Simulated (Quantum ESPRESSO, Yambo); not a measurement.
Related calculations, starting from Si3N4 (Fd-3m).

It takes space group Fd-3m (No. 227, cubic). The conventional cell has a = 7.787 Å, b = 7.787 Å, c = 7.787 Å, α = 90.00°, β = 90.00°, γ = 90.00°. Nearest to Si lie 6 N at 1.89 Å. Si has 4 N at 1.79 Å nearest. N has 4 Si at 1.79 to 1.89 Å nearest. Farther neighbours and most contacts between anions are not listed.

```
Si N
1.0
     0.00000    3.89372    3.89372
     3.89372    0.00000    3.89372
     3.89372    3.89372    0.00000
Si N
6 8
Direct
  0.12500 0.12500 0.62500
  0.12500 0.62500 0.12500
  0.62500 0.12500 0.12500
  0.12500 0.12500 0.12500
  0.75000 0.75000 0.75000
  0.50000 0.50000 0.50000
  0.36756 0.36756 0.36756
  0.35269 0.88244 0.88244
  0.88244 0.88244 0.35269
  0.88244 0.35269 0.88244
  0.36756 0.36756 0.89731
  0.36756 0.89731 0.36756
  0.88244 0.88244 0.88244
  0.89731 0.36756 0.36756
```

The cell and positions are those that the Materials Project relaxed with its own functionals (PBE, PBE+U or r2SCAN), kept fixed. This is not the form that Si3N4 usually takes at ambient conditions.

G0W0 on PBE (4×4×4 mesh, Godby-Needs plasmon pole) with the screening cutoff raised and the other setting held. Program: Yambo 5.3.0.

```tsv
run	1000 × cutoff^(−3/2) (eV^(−3/2))	G0W0 gap (eV)
121 bands, screening to 163.3 eV	0.4792	4.357
121 bands, screening to 68 eV	1.783	4.278
121 bands, screening to 40.8 eV	3.837	4.218
```

Q: Fit the values against 1000 × cutoff^(−3/2) by a straight line and predict the withheld run, 121 bands, screening to 129.3 eV (1000 × cutoff^(−3/2) = 0.6801). How good is the prediction?

Least squares: the means are x = 2.033 and y = 4.284 eV; Σ(x − x̄)(y − ȳ) = -0.2306 and Σ(x − x̄)² = 5.732, so the slope is -0.04023.

G0W0: 4.366 −0.0402 x eV, with an r.m.s. residual of 0.012 eV. It predicts 4.339 eV; the run gave 4.356 eV, a miss of +0.017 eV, 12 % of the range of the series. The form holds roughly.

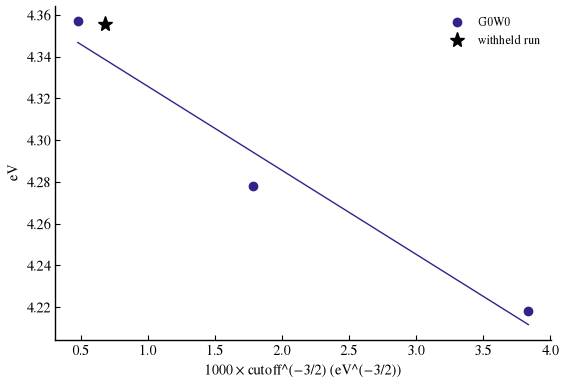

The fit and the withheld run.

An intercept here is a limit in this one setting alone. Bands and cutoff are coupled, so one setting never gives the basis limit.

Limits: not at the basis limit.

Wall times in the study that this comes from, which may hold more runs than are used here (PBE, Si3N4, 14 atoms, k-mesh 4×4×4, cutoff 72 Ry), on shared hosts:

| program | run | bands | hardware | wall time |
| --- | --- | --- | --- | --- |
| Quantum ESPRESSO's pw.x | SCF | – | 8 MPI ranks of AMD EPYC 7R43 (Zen 3) | 14 s |
| Quantum ESPRESSO's pw.x | states at fixed density | 384 | 8 MPI ranks of AMD EPYC 7R43 (Zen 3) | 51 s |

Each time is that of one step. Some steps read the files of earlier runs, which need not all be listed here.

[Paths, hosts, dates, memory and timing lines, banners, echoed tables and standing remarks are left out of the program output.]

[Logs are printed without paths, hosts, clocks, repeated set-up lines and the standing remarks that a program may print on its own settings, such as how far it seeks lower states.]

[Runs of the session that timed out or met a known fault of the program may be left out.]

[Hosts, paths, dates, database ids (printed as entryN), source tags and the programs' standing remarks are cut or masked in the printed files.]

[This study's Quantum ESPRESSO runs used version 7.5.]
